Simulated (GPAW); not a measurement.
# LiMgBN2: convergence and level of theory in optics, part 2 of 2

Aim: to see which settings the spectrum of LiMgBN2 depends on, and what each costs.

GPAW 26.7.0; DFT, LDA, plane-wave PAW (GPAW data sets), scalar-relativistic, RPA, optical limit.

So far, electronic dielectric constant ε∞, mean over x, y and z (by symmetry where fewer were run): step 4 (dielectric function, RPA) 3.01.

## Step 8: Broadening, 0.5 eV

Only the lines' width or shape changes, not the transitions.

df.py

```python
from gpaw.response.df import DielectricFunction

df = DielectricFunction('full.gpw', frequencies={'type': 'nonlinear', 'domega0': 0.03, 'omega2': 8},
                        ecut=80,
                        eta=0.5,
                        nbands=36,
                        txt='df.txt')
for direction in ['x']:
    df.get_dielectric_function(xc='RPA', direction=direction, filename=f'df_{direction}.csv')
```

Started as:

```bash
> OMP_NUM_THREADS=1 python df.py
```

Output:

```text
Using integrator: PointIntegrator
NonLinearFrequencyDescriptor(from 0.000 to 100.485 eV, 541 points)
Nonperiodic BCs:  [False False False]
Using integrator: PointIntegrator
NonLinearFrequencyDescriptor(from 0.000 to 100.485 eV, 541 points)
Nonperiodic BCs:  [False False False]

Calculating chi0 body with:
    Ground state adapter containing:
    Number of spins: 1
    Number of kpoints: 1000
    Number of irreducible kpoints: 102
    Number of completely occupied states: 12
    Number of partially occupied states: 12

    Linear response parametrization:
[...]
Calculating chi0 optical extensions with:
    Ground state adapter containing:
    Number of spins: 1
    Number of kpoints: 1000
    Number of irreducible kpoints: 102
    Number of completely occupied states: 12
    Number of partially occupied states: 12

    Linear response parametrization:
    Number of frequency points: 541
    Planewave cutoff: 80.0
    Number of bands: 36
    Number of planewaves: 103
    Broadening (eta): 0.5
Integrating chi0 head and wings.

Symmetries of q_c:
    Direct symmetries (Uq -> q): 8
    Indirect symmetries (TUq -> q): 8
In total 16 allowed symmetries.

102 groups of equivalent kpoints. 89.8% reduction.

Integral kind: spectral function wings
```

Wall time 29 s (1 thread of Arm Neoverse V2, shared host); peak memory 0.52 GiB.

This step gave:

- electronic dielectric constant ε∞ along x: 2.697

The Im ε has structure finer than the step of the table below, so its rows give means over 1 eV, whole bins alone (the curve runs from 0 to 15.0 eV). Peaks (eV: height): base run 7.2: 2.89, 8.1: 3.02, 12.8: 2.93; broadening, 0.5 eV 8.4: 2.45, 12.7: 2.28.

The runs together. Im ε against photon energy; means over each step:

| photon energy (eV) | base run | broadening, 0.5 eV |
| --- | --- | --- |
| 1 | 0.00553 | 0.0272 |
| 2 | 0.0136 | 0.0661 |
| 3 | 0.0640 | 0.163 |
| 4 | 0.270 | 0.370 |
| 5 | 0.651 | 0.756 |
| 6 | 1.56 | 1.48 |
| 7 | 2.57 | 2.18 |
| 8 | 2.62 | 2.37 |
| 9 | 2.48 | 2.22 |
| 10 | 1.60 | 1.77 |
| 11 | 1.99 | 1.90 |
| 12 | 2.33 | 2.15 |
| 13 | 2.57 | 2.14 |
| 14 | 1.39 | 1.43 |

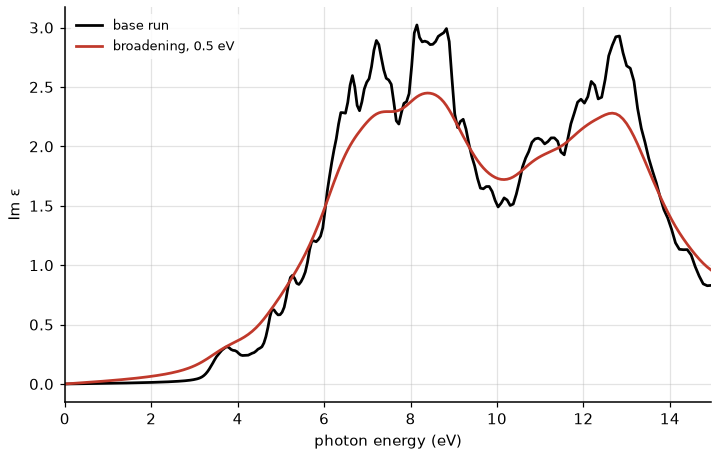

Im ε, plotted against photon energy.

ε∞ along x stays at 2.70, at about the same cost with the bands' step included (this step alone took 29 s, against 30 s). The two runs hold different numbers of directions, so their times don't compare closely.

## Step 9: Scissors of 1.5 eV

A scissors shift moves all empty bands up rigidly, as a cheap stand-in for the quasiparticle correction.

Edit df.py of step 8 so:

```diff
@@ -4,4 +4,5 @@
                         ecut=80,
-                        eta=0.5,
+                        eta=0.1,
                         nbands=36,
+                        eshift=1.5,
                         txt='df.txt')
```

Started as:

```bash
> OMP_NUM_THREADS=1 python df.py
```

Output:

```text
Using integrator: PointIntegrator
NonLinearFrequencyDescriptor(from 0.000 to 100.485 eV, 541 points)
Nonperiodic BCs:  [False False False]
Using integrator: PointIntegrator
NonLinearFrequencyDescriptor(from 0.000 to 100.485 eV, 541 points)
Nonperiodic BCs:  [False False False]

Calculating chi0 body with:
    Ground state adapter containing:
    Number of spins: 1
    Number of kpoints: 1000
    Number of irreducible kpoints: 102
    Number of completely occupied states: 12
    Number of partially occupied states: 12

    Linear response parametrization:
[...]
Calculating chi0 optical extensions with:
    Ground state adapter containing:
    Number of spins: 1
    Number of kpoints: 1000
    Number of irreducible kpoints: 102
    Number of completely occupied states: 12
    Number of partially occupied states: 12

    Linear response parametrization:
    Number of frequency points: 541
    Planewave cutoff: 80.0
    Number of bands: 36
    Number of planewaves: 103
    Broadening (eta): 0.1
Integrating chi0 head and wings.

Symmetries of q_c:
    Direct symmetries (Uq -> q): 8
    Indirect symmetries (TUq -> q): 8
In total 16 allowed symmetries.

102 groups of equivalent kpoints. 89.8% reduction.

Integral kind: spectral function wings
```

Run time: 29 s. Hardware: 1 thread; peak memory 0.52 GiB.

Numbers from this step:

* electronic dielectric constant ε∞ along x: 2.474

The Im ε has structure finer than the step of the table below, so its rows give means over 1 eV, whole bins alone (the curve runs from 0 to 15.0 eV). Peaks (eV: height): base run 7.2: 2.89, 8.1: 3.02, 12.8: 2.93; scissors of 1.5 eV 8.7: 2.90, 9.6: 3.03, 14.3: 2.97.

The runs together. Table of Im ε by photon energy; means over each step:

| photon energy (eV) | base run | scissors of 1.5 eV |
| --- | --- | --- |
| 1 | 0.00553 | 0.00298 |
| 2 | 0.0136 | 0.00656 |
| 3 | 0.0640 | 0.0119 |
| 4 | 0.270 | 0.0240 |
| 5 | 0.651 | 0.194 |
| 6 | 1.56 | 0.379 |
| 7 | 2.57 | 0.984 |
| 8 | 2.62 | 2.22 |
| 9 | 2.48 | 2.55 |
| 10 | 1.60 | 2.89 |
| 11 | 1.99 | 1.90 |
| 12 | 2.33 | 1.76 |
| 13 | 2.57 | 2.14 |
| 14 | 1.39 | 2.67 |

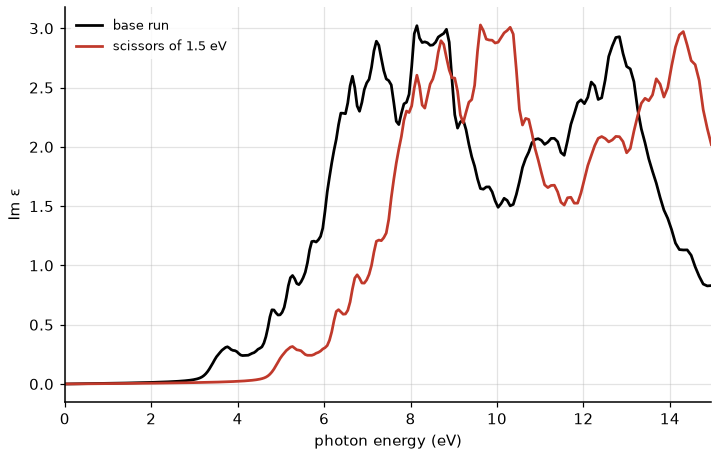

Im ε against photon energy.

ε∞ along x goes from 2.70 to 2.47, at about the same cost with the bands' step included (this step alone took 29 s, against 30 s). The two runs hold different numbers of directions, so their times don't compare closely.

## Step 10: Cost and result

Missteps, static runs and runs along another axis are left out of this table.

Times include the step that made the bands; memory is that of the last step alone.

Times are for 1 thread of Arm Neoverse V2, shared host. The runs compared:

| no. | run | electronic dielectric constant ε∞ along x | time | memory (GiB) |
| --- | --- | --- | --- | --- |
| 1 | dielectric function, RPA | 2.703 | 3.8 min | 0.52 |
| 2 | ALDA kernel | 2.887 | 3.8 min | 0.91 |
| 3 | broadening, 0.5 eV | 2.697 | 3.7 min | 0.52 |
| 4 | scissors of 1.5 eV | 2.474 | 3.7 min | 0.52 |

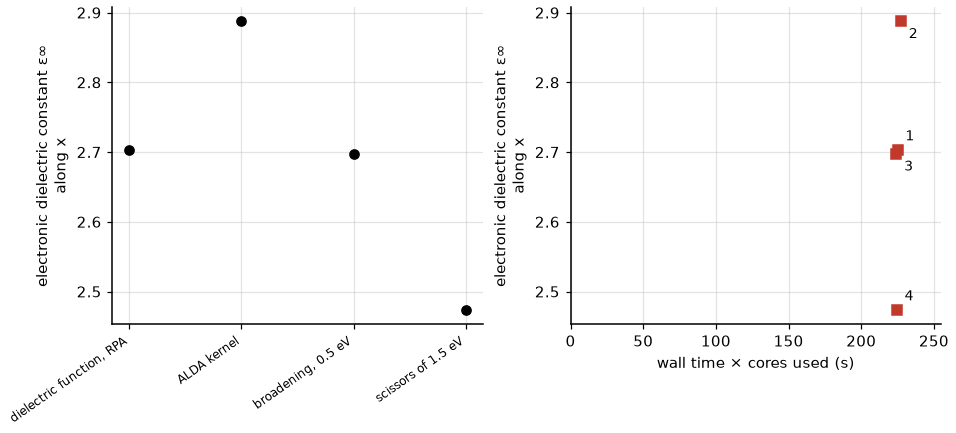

The series as plots; the last panel sets the first result against cost, with the runs numbered as in the table.

## Step 11: Results

```
electronic dielectric constant ε∞, mean over x, y and z (by symmetry where fewer were run) (RPA) : 3.01
```

**Reading.** ε∞, missteps apart, moves most in “scissors of 1.5 eV, E ∥ x” (-8 %), “ALDA kernel, E ∥ x” (+7 %) and “local-field cutoff, 20 eV, E ∥ z” (+5 %). It changes by under 1 % in “broadening, 0.5 eV, E ∥ x”. On the mesh the gap is 2.34 eV and the least direct gap 3.24 eV, so on this mesh the band edges lie at different points. Across the runs of step 10 the electronic dielectric constant ε∞ along x runs from 2.47 (scissors of 1.5 eV) to 2.89 (ALDA kernel). In the base spectrum excitons and phonon-assisted transitions are missing; LDA gaps are as a rule too small, which pulls the onset down and ε∞ up. In the base run the sum runs over mesh points 0.23 Å⁻¹ apart with no interpolation, so peaks are partly noise of the mesh and static values carry its error. Besides steps told in other documents, this task had 1 run with a known fault of program or setting; those not told in a step above aren't shown.

[Machine, clock and banner lines and Python warnings are left out of the logs.]

[Logs are printed without paths, hosts, clocks, repeated set-up lines and the standing remarks that a program may print on its own settings, such as how far it seeks lower states.]

[Hosts, paths, dates, database ids (printed as entryN), source tags and the programs' standing remarks are cut or masked in the printed files.]
